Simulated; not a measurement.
**Single-point calculation, with input and output: Si6C**

System: Si6C (slab, 7 atoms in the cell).
Method: DFT, PBEsol, plane waves, PAW, spin-polarised.

The structure derives from a Materials Project entry. Figures and captions count atoms from 1; the log counts them from 0 in places.

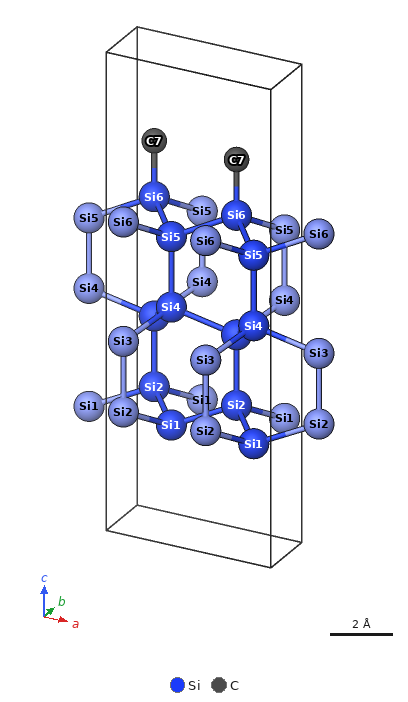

*The structure as given in the input (ball-and-stick view of the 2 × 1 repeat of the cell, with the vacuum cut short, seen slightly off an axis; neighbours outside the cell are drawn fainter; atoms are numbered from 1 in the order of the input). An atom can appear more than once, as a periodic image.*

Input:
```yaml
crystal:
  lattice:
    - [3.8248883485, 0.0, 0.0]
    - [-1.9124441742, 3.3124504764, 0.0]
    - [0.0, 0.0, 26.121131736]
  atoms:
    - { symbol: Si, position: [0.6666666667, 0.3333333333, 0.3254070339] }
    - { symbol: Si, position: [0.3333333333, 0.6666666667, 0.355912253] }
    - { symbol: Si, position: [0.3333333333, 0.6666666667, 0.44646421] }
    - { symbol: Si, position: [0.6666666667, 0.3333333333, 0.4768797133] }
    - { symbol: Si, position: [0.6666666667, 0.3333333333, 0.5674119557] }
    - { symbol: Si, position: [0.3333333333, 0.6666666667, 0.5998456104] }
    - { symbol: C, position: [0.3333333333, 0.6666666667, 0.67149372], spin: 2.0 }
basis:
  ecutwfc: 420
kpoints:
  mp_grid: { grid: [9, 9, 1] }
hamiltonian:
  xc: pbesol
scf:
  occupations: { method: gaussian, width: 0.05 }
  convergence: { dr2_threshold: 0.0001 }
output:
  forces: true
  eigenvalues: true
magnetization:
  spin_polarized: true
efield:
  axis: 3
  dipole_correction: true
  ramp_width: 0.04
```

Machine: 2 threads of Intel Xeon @ 2.50GHz (Skylake/Cascade Lake), 189 GiB of memory available, shared host.

Run as:
```bash
dft run input.yaml --threads 2 --pin off --max-ram 5120MiB --backend cpu --events-out ev --progress --plain --runs-dir out
```

The program's output:
```
Warning: scf.convergence.dr2_threshold = 1e-4 eV is looser than this run's default, which is 1e-7 eV or tighter. The error in the forces grows as the threshold's square root, so leave the key out unless less accurate forces are enough
Engine: dft, x86_64-unknown-linux-gnu
Pseudopotentials: kind: paw
Pseudopotential: Si, paw, valence charge 4, recommended cutoff 420 eV (normal), Si.paw
Pseudopotential: C, paw, valence charge 4, recommended cutoff 420 eV (normal), C.paw
Functional definition: PBEsol
  exchange = pbesol_x
  correlation = pbesol_c
Crystal: 7 atoms, lattice volume = 330.948 Å³
Basis set: ecut = 420 eV, 6459 PW (Γ), exchange–correlation on 54×54×360 points (8 copies of the dense FFT grid, shifted against one another)
Bands: 22, of which v1, the nominal top of the filled ones, is band 14 counted from 1 (13 counted from 0)
Symmetry: 6 space group operations
k-points: 12 of 81 (time reversal used)
Non-local potential: Si, projectors of the file, l = 0: 2, l = 1: 2, l = 2: 2
Non-local potential: C, projectors of the file, l = 0: 2, l = 1: 2, l = 2: 1
PAW form: soft (Blöchl's): semilocal exchange-correlation on the pseudo side does not see the compensation charge
PAW frozen core: Si, regenerated for the run's functional, and the local potential with it (the file was generated under x = pbe(κ = 0.804, μ = 0.2195149727645171), c = pbe(β = 0.06672455060314922))
PAW frozen core: C, regenerated for the run's functional, and the local potential with it (the file was generated under x = pbe(κ = 0.804, μ = 0.2195149727645171), c = pbe(β = 0.06672455060314922))
PAW one-centre angular grid: Si, 110 points (default); XC on 64 Gauss nodes
PAW one-centre angular grid: C, 110 points (default); XC on 64 Gauss nodes
Initial density: superposition of atomic densities (neutral atoms: chi_scale 0, normalization atom)
Starting moments: Σ|m| = 2 μB on 1 of 7 sites
Initial wavefunctions: pseudopotential atomic-orbital guess
Functional: x = pbesol(κ = 0.804, μ = 0.12345679012345678), c = pbesol(β = 0.046)
SCF iter   1: F=—  HF=-3969.010671 eV  |F-HF|=—  |Δ(HF+E_count)|=         —  Δρ=2.13e-2 (↑1.79e-2 ↓2.13e-2)  dr2=2.70e1  dr2_m=1.14e-1  M=1.895 μB ∫|m|=1.971 μB  β_m=0.30  ethr=3.10e-3  p=0.000 e·Å  D=2.33e-8 V/Å  ΔV_dip=-0.00 eV  dr2_dipole=1.54e1  V_vac-E_F(+/−)=6.61/6.61 eV  ⟨swp⟩=10.0  Hψ=3853  notcnv=0  defer=2
efield: sawtooth ramp at fractional position 0.9785 (placed from the atoms, in the widest stretch of the axis that holds none; the zero of the levels goes with the place), width 0.0400; the density the first Hamiltonian is built on has a dipole p = 0.000 e·Å; the dipole correction subtracts the counter field D = 2.33e-8 V/Å, which shifts the + side's vacuum level by -0.00 eV against the − side's; the planar-averaged density in the ramp window peaks in size at 3.5e-8 e/Å³
preconditioner: auto → LDOS  [metal: Δε(μ)=0.018 eV  Ē_g=7.658 eV  σ=0.050 eV  W_gap=0.20  n_scr=14 (ndim 8)  ℏωp=10.8 eV  f_vac=0.505  D(μ)=2.38/eV (n_scr^D=8)]
spin=Collinear: LDOS preconditioning applied to the charge; magnetization (m = ρ↑ − ρ↓) channel mixes plain (no charge-response kernel on spin).
SCF iter   2: F=—  HF=-3968.248943 eV  |F-HF|=—  |Δ(HF+E_count)|=   7.62e-1  Δρ=1.39e-2 (↑1.00e-2 ↓1.39e-2)  dr2=8.54e0  dr2_m=4.73e-2  M=1.798 μB ∫|m|=1.876 μB  β_m=0.30  ethr=3.10e-3  p=-0.068 e·Å  D=-3.73e-2 V/Å  ΔV_dip=0.97 eV  dr2_dipole=4.91e0  V_vac-E_F(+/−)=7.02/6.04 eV  ⟨swp⟩=2.3  Hψ=949  notcnv=0  defer=28  κ⁻¹=1.0e0(r=1)
SCF iter   3: F=—  HF=-3967.994425 eV  |F-HF|=—  |Δ(HF+E_count)|=   2.55e-1  Δρ=9.77e-3 (↑9.77e-3 ↓6.54e-3)  dr2=8.74e0  dr2_m=6.33e-2  M=1.750 μB ∫|m|=1.805 μB  β_m=0.30  ethr=3.10e-3  p=-0.161 e·Å  D=-8.80e-2 V/Å  ΔV_dip=2.30 eV  dr2_dipole=4.49e0  V_vac-E_F(+/−)=7.42/5.12 eV  ⟨swp⟩=3.0  Hψ=939  notcnv=0  defer=28  κ⁻¹=1.3e-3(r=2)
SCF iter   4: F=—  HF=-3967.979165 eV  |F-HF|=—  |Δ(HF+E_count)|=   1.53e-2  Δρ=8.65e-3 (↑8.65e-3 ↓4.74e-3)  dr2=5.75e0  dr2_m=3.96e-2  M=1.665 μB ∫|m|=1.728 μB  β_m=0.30  ethr=3.10e-3  p=-0.151 e·Å  D=-8.23e-2 V/Å  ΔV_dip=2.15 eV  dr2_dipole=2.79e0  V_vac-E_F(+/−)=7.37/5.22 eV  ⟨swp⟩=1.2  Hψ=696  notcnv=0  defer=50  κ⁻¹=5.4e-5(r=3)
SCF iter   5: F=—  HF=-3967.916288 eV  |F-HF|=—  |Δ(HF+E_count)|=   6.29e-2  Δρ=4.51e-3 (↑3.48e-3 ↓4.51e-3)  dr2=6.88e-1  dr2_m=1.94e-2  M=1.767 μB ∫|m|=1.842 μB  β_m=0.30  ethr=3.10e-3  p=-0.128 e·Å  D=-6.98e-2 V/Å  ΔV_dip=1.82 eV  dr2_dipole=3.57e-1  V_vac-E_F(+/−)=7.30/5.47 eV  ⟨swp⟩=1.5  Hψ=512  notcnv=0  defer=50  κ⁻¹=4.3e-5(r=4)
SCF iter   6: F=—  HF=-3967.955960 eV  |F-HF|=—  |Δ(HF+E_count)|=   3.97e-2  Δρ=6.61e-3 (↑6.61e-3 ↓5.34e-3)  dr2=4.52e0  dr2_m=2.92e-2  M=1.882 μB ∫|m|=1.954 μB  β_m=1.00  ethr=2.46e-3  p=-0.129 e·Å  D=-7.06e-2 V/Å  ΔV_dip=1.84 eV  dr2_dipole=2.70e0  V_vac-E_F(+/−)=7.26/5.41 eV  ⟨swp⟩=1.1  Hψ=681  notcnv=0  defer=52  κ⁻¹=2.9e-5(r=5)
SCF iter   7: F=—  HF=-3967.969697 eV  |F-HF|=—  |Δ(HF+E_count)|=   1.37e-2  Δρ=4.93e-3 (↑2.34e-3 ↓4.93e-3)  dr2=2.24e0  dr2_m=8.87e-3  M=1.920 μB ∫|m|=1.996 μB  β_m=0.30  ethr=2.46e-3  p=-0.135 e·Å  D=-7.40e-2 V/Å  ΔV_dip=1.93 eV  dr2_dipole=1.40e0  V_vac-E_F(+/−)=7.15/5.22 eV  ⟨swp⟩=1.5  Hψ=561  notcnv=0  defer=52  κ⁻¹=1.0e-5(r=6)
SCF iter   8: F=—  HF=-3967.957139 eV  |F-HF|=—  |Δ(HF+E_count)|=   1.26e-2  Δρ=3.85e-3 (↑1.82e-3 ↓3.85e-3)  dr2=6.75e-1  dr2_m=1.23e-2  M=1.888 μB ∫|m|=1.965 μB  β_m=0.30  ethr=2.46e-3  p=-0.148 e·Å  D=-8.07e-2 V/Å  ΔV_dip=2.11 eV  dr2_dipole=4.36e-1  V_vac-E_F(+/−)=7.18/5.07 eV  ⟨swp⟩=1.0  Hψ=554  notcnv=0  defer=52  κ⁻¹=9.6e-6(r=7)
SCF iter   9: F=—  HF=-3967.964219 eV  |F-HF|=—  |Δ(HF+E_count)|=   7.08e-3  Δρ=3.31e-3 (↑1.22e-3 ↓3.31e-3)  dr2=6.60e-1  dr2_m=8.60e-3  M=1.950 μB ∫|m|=2.023 μB  β_m=0.30  ethr=2.41e-3  p=-0.154 e·Å  D=-8.42e-2 V/Å  ΔV_dip=2.20 eV  dr2_dipole=4.23e-1  V_vac-E_F(+/−)=7.20/5.00 eV  ⟨swp⟩=1.0  Hψ=551  notcnv=0  defer=53  κ⁻¹=2.0e-6(r=8)
SCF iter  10: F=—  HF=-3967.971169 eV  |F-HF|=—  |Δ(HF+E_count)|=   6.95e-3  Δρ=2.93e-3 (↑9.89e-4 ↓2.93e-3)  dr2=5.64e-1  dr2_m=6.68e-3  M=1.993 μB ∫|m|=2.065 μB  β_m=0.30  ethr=2.36e-3  p=-0.162 e·Å  D=-8.86e-2 V/Å  ΔV_dip=2.32 eV  dr2_dipole=3.54e-1  V_vac-E_F(+/−)=7.22/4.91 eV  ⟨swp⟩=1.0  Hψ=490  notcnv=0  defer=53  κ⁻¹=1.3e-6(r=8)
SCF iter  11: F=—  HF=-3967.974628 eV  |F-HF|=—  |Δ(HF+E_count)|=   3.46e-3  Δρ=2.44e-3 (↑8.38e-4 ↓2.44e-3)  dr2=2.84e-1  dr2_m=6.09e-3  M=2.010 μB ∫|m|=2.080 μB  β_m=0.30  ethr=2.01e-3  p=-0.172 e·Å  D=-9.41e-2 V/Å  ΔV_dip=2.46 eV  dr2_dipole=1.77e-1  V_vac-E_F(+/−)=7.28/4.82 eV  ⟨swp⟩=1.0  Hψ=475  notcnv=0  defer=53  κ⁻¹=8.2e-7(r=8)
SCF iter  12: F=—  HF=-3967.980941 eV  |F-HF|=—  |Δ(HF+E_count)|=   6.31e-3  Δρ=2.12e-3 (↑1.03e-3 ↓2.12e-3)  dr2=1.58e-1  dr2_m=5.55e-3  M=2.020 μB ∫|m|=2.089 μB  β_m=0.30  ethr=1.01e-3  p=-0.176 e·Å  D=-9.61e-2 V/Å  ΔV_dip=2.51 eV  dr2_dipole=9.89e-2  V_vac-E_F(+/−)=7.29/4.78 eV  ⟨swp⟩=1.0  Hψ=466  notcnv=0  defer=60  κ⁻¹=8.8e-7(r=8)
SCF iter  13: F=—  HF=-3967.988808 eV  |F-HF|=—  |Δ(HF+E_count)|=   7.87e-3  Δρ=1.94e-3 (↑1.21e-3 ↓1.94e-3)  dr2=1.30e-1  dr2_m=4.68e-3  M=2.030 μB ∫|m|=2.098 μB  β_m=0.30  ethr=5.63e-4  p=-0.174 e·Å  D=-9.49e-2 V/Å  ΔV_dip=2.48 eV  dr2_dipole=8.20e-2  V_vac-E_F(+/−)=7.26/4.78 eV  ⟨swp⟩=1.1  Hψ=467  notcnv=0  defer=61  κ⁻¹=3.5e-6(r=8)
SCF iter  14: F=—  HF=-3967.987511 eV  |F-HF|=—  |Δ(HF+E_count)|=   1.30e-3  Δρ=1.17e-3 (↑8.47e-4 ↓1.17e-3)  dr2=1.26e-2  dr2_m=2.97e-3  M=2.023 μB ∫|m|=2.091 μB  β_m=0.30  ethr=4.63e-4  p=-0.192 e·Å  D=-1.05e-1 V/Å  ΔV_dip=2.75 eV  dr2_dipole=6.35e-3  V_vac-E_F(+/−)=7.45/4.70 eV  ⟨swp⟩=1.4  Hψ=517  notcnv=0  defer=62  κ⁻¹=9.4e-6(r=8)
SCF iter  15: F=—  HF=-3967.990428 eV  |F-HF|=—  |Δ(HF+E_count)|=   2.92e-3  Δρ=9.19e-4 (↑9.19e-4 ↓8.29e-4)  dr2=2.43e-3  dr2_m=2.15e-3  M=2.018 μB ∫|m|=2.087 μB  β_m=1.20  ethr=4.49e-5  p=-0.198 e·Å  D=-1.08e-1 V/Å  ΔV_dip=2.83 eV  dr2_dipole=3.90e-4  V_vac-E_F(+/−)=7.50/4.67 eV  ⟨swp⟩=1.8  Hψ=749  notcnv=0  defer=61
Mixer restart at iter 15: flushing history
spin-set hold released at iteration 15 (site moments contracting): the magnetisation degrees of freedom join the quasi-Newton model from the next iteration; the mixer history was flushed
SCF iter  16: F=—  HF=-3967.996934 eV  |F-HF|=—  |Δ(HF+E_count)|=   6.51e-3  Δρ=3.73e-4 (↑3.54e-4 ↓3.73e-4)  dr2=1.91e-3  dr2_m=2.74e-4  M=2.027 μB ∫|m|=2.096 μB  β_m=0.38  ethr=8.69e-6  p=-0.196 e·Å  D=-1.07e-1 V/Å  ΔV_dip=2.80 eV  dr2_dipole=3.58e-4  V_vac-E_F(+/−)=7.47/4.66 eV  ⟨swp⟩=2.5  Hψ=882  notcnv=0  defer=61
density mixer auto → msr1: a metal under ldos (density of states about μ 0.89 of a free-electron gas's, 14 screened modes)
SCF iter  17: F=—  HF=-3967.997272 eV  |F-HF|=—  |Δ(HF+E_count)|=   3.38e-4  Δρ=2.85e-4 (↑2.63e-4 ↓2.85e-4)  dr2=8.43e-4  dr2_m=1.68e-4  M=2.026 μB ∫|m|=2.095 μB  β_m=0.69  ethr=6.83e-6  p=-0.196 e·Å  D=-1.07e-1 V/Å  ΔV_dip=2.80 eV  dr2_dipole=1.84e-4  V_vac-E_F(+/−)=7.47/4.67 eV  ⟨swp⟩=1.0  Hψ=528  notcnv=0  defer=61
SCF iter  18: F=—  HF=-3967.997738 eV  |F-HF|=—  |Δ(HF+E_count)|=   4.66e-4  Δρ=7.22e-5 (↑7.22e-5 ↓6.14e-5)  dr2=3.02e-5  dr2_m=1.19e-5  M=2.024 μB ∫|m|=2.093 μB  β_m=0.76  ethr=3.01e-6  p=-0.195 e·Å  D=-1.07e-1 V/Å  ΔV_dip=2.79 eV  dr2_dipole=1.19e-5  V_vac-E_F(+/−)=7.47/4.68 eV  ⟨swp⟩=2.3  Hψ=778  notcnv=0  defer=61
SCF iter  19: F=-3967.997760 eV  HF=-3967.997759 eV  |F-HF|=1.04e-6  |Δ(HF+E_count)|=   2.04e-5  Δρ=1.74e-5 (↑1.74e-5 ↓1.48e-5)  dr2=1.56e-6  dr2_m=6.19e-7  M=2.024 μB ∫|m|=2.093 μB  ethr=1.08e-7  p=-0.196 e·Å  D=-1.07e-1 V/Å  ΔV_dip=2.79 eV  dr2_dipole=2.34e-7  V_vac-E_F(+/−)=7.48/4.68 eV  ⟨swp⟩=14.5  Hψ=3382  notcnv=0
SCF 1 converged in 19 iterations: F = -3967.997760 eV  dr2 = 1.56e-6
  greatest PAW one-centre occupation: 0.761 electrons in one spin orbital (limit 2), on the C atom at site 6 (counted from 0), in its partial waves of l = 0
```

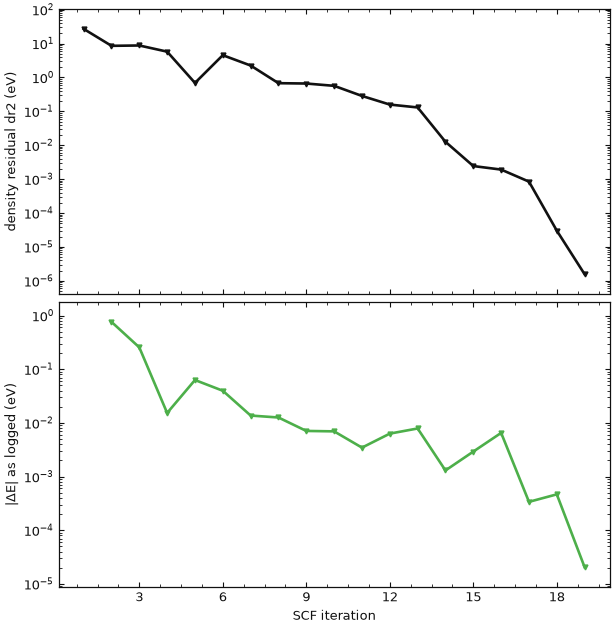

*Convergence of the self-consistent field: density residual dr2 and size of the energy change against the SCF iteration.*

The residual comes down, with one marked jump up, by a factor of about 7, at step 6.

```
SCF converged after 19 iterations
Magnetization: 2.0238 μB (15.0119 up, 12.9881 down)
Absolute magnetization: 2.0950 μB (∫|ρ↑−ρ↓|, with the PAW one-centre terms)
Spin contamination: 0.0411 ħ² per cell (⟨S²⟩ above its minimum at these occupations)
Per-site moments (μB) at R_I (Å): [(0.21393210543571162, 0.9684117017059126), (0.03587031422733124, 0.9684117017059126), (0.04865477216114964, 0.9680840221691284), (0.03833877749824372, 0.9680840221691284), (0.02236806864862596, 0.9754819099104277), (-0.0002277372880083784, 0.7720060051674987), (0.5419329121350238, 0.7720060051674987)]
Free energy (F): -3967.997760 eV
Harris-Foulkes:  -3967.997759 eV  (|F-HF|=1.04e-6)
Internal energy: -3967.996938 eV  (E = F + TS)
E sigma→0 (E₀):  -3967.997349 eV
Entropy (-TS):   -0.000821 eV (-0.117 meV/atom)
Fermi energy:    -1.308930 eV
Dipole field:    D = -0.107458 V/Å  (p = -0.196534 e·Å, saw-weighted, corrected)
Work function:   Φ+ = 7.4840 eV   Φ− = 4.6771 eV
Levels:          The Fermi level and band energies are counted from a zero that moves with the ramp; work functions are not
--- Per-component energies (eV) ---
  E_band       = -173.265966
  E_kinetic    = 315.097616
  E_local      = -8592.642993  (includes V_loc(G=0)·N_el)
  E_nonlocal   = 185.469451
  E_hartree    = 4135.154237
  E_xc         = -369.788267
  E_vxc        = -332.147092  (∫ρ·V_xc dr)
  E_paw        = -3086.813124  (= ΣΔE_a)
  E_vpaw       = -18.904676  (= ΣTr[D̂ρ^β])
  E_aug_tail   = 0.000039  (compensation charges beyond the density's cutoff)
  E_efield     = 0.010560  (sawtooth field / dipole correction)
  E_vefield    = -0.492414  (∫n·V_field dr)
  E_ewald      = 3445.305077
  E_core_change = 0.210464  (= ΣΔE_core)
  E_smearing   = -0.000821  (= −TS)
  E_closure    = -0.000000  (closes the sum)
  Σ components = -3967.997760   (vs F -3967.997760, Δ=0.00e0)
--- Forces (eV/Å), atoms counted from 1 ---
  atom   1  Si    -0.00000000     0.00000000     0.44243563
  atom   2  Si     0.00000000    -0.00000000    -0.62384573
  atom   3  Si     0.00000000    -0.00000000     0.18081066
  atom   4  Si    -0.00000000     0.00000000     0.00057204
  atom   5  Si    -0.00000000     0.00000000     0.00021495
  atom   6  Si     0.00000000    -0.00000000     0.00033462
  atom   7  C     -0.00000000     0.00000000    -0.00085041
  max |Σ_I F_I| component: 3.28e-4 eV/Å
--- Band table (eV; the first three rows and the last of 24) ---
  k-point 0 ↑: bands = ["-13.2954", "-12.7863", "-11.8056", "-10.3475", "-7.1734", "-4.8413", "-2.6812", "-2.5291", "-2.5291", "-2.1451", "-2.1451", "-1.5210", "-1.5210", "-1.3845", "-0.4963", "-0.4963", "0.1142", "0.7101", "1.2856", "1.2856", "1.6799", "2.1604"]
  k-point 1 ↑: bands = ["-13.1679", "-12.6611", "-11.6742", "-10.2640", "-7.1107", "-4.8333", "-3.5481", "-3.0948", "-2.7954", "-2.7588", "-2.3781", "-2.2020", "-1.7622", "-1.5095", "-0.8215", "-0.5766", "0.5809", "1.1824", "1.5593", "1.7418", "1.8973", "2.4025"]
  k-point 2 ↑: bands = ["-12.8098", "-12.2948", "-11.2927", "-10.0139", "-7.0786", "-5.3260", "-4.9548", "-4.3164", "-3.8555", "-3.3109", "-2.8441", "-2.3582", "-2.2381", "-1.9080", "-1.1635", "-0.7347", "0.1186", "0.8367", "1.6079", "2.0331", "2.5903", "2.8264"]
  k-point 11 ↓: bands = ["-10.8639", "-9.9792", "-9.9195", "-8.5393", "-8.0832", "-7.9315", "-7.1260", "-6.0715", "-5.4038", "-4.7284", "-4.0557", "-3.8107", "-1.7718", "-1.1108", "-0.8125", "-0.2849", "0.9652", "1.5728", "2.8604", "3.1441", "3.9585", "4.5337"]
```

Summary:

```tsv
quantity	value
outcome	converged
electrons treated	28
free energy	−3967.9978 eV
Fermi energy	−1.309 eV
gap on the k-point mesh	none (metallic)
net moment of the cell	2.02 μB
integrated absolute moment	2.09 μB
largest force (length of the vector)	0.624 eV/Å
wall time	29 s (CPU time 53 s)
peak memory	0.58 GiB
```

Notes:

Settings chosen away from the usual ones: scf.convergence.dr2_threshold set to 0.0001. These settings are looser than, or depart from, a standard set-up, so the numbers are not reference values for this system. The program warns: the SCF threshold is loose for the printed forces; the state was not tested for a lower one.
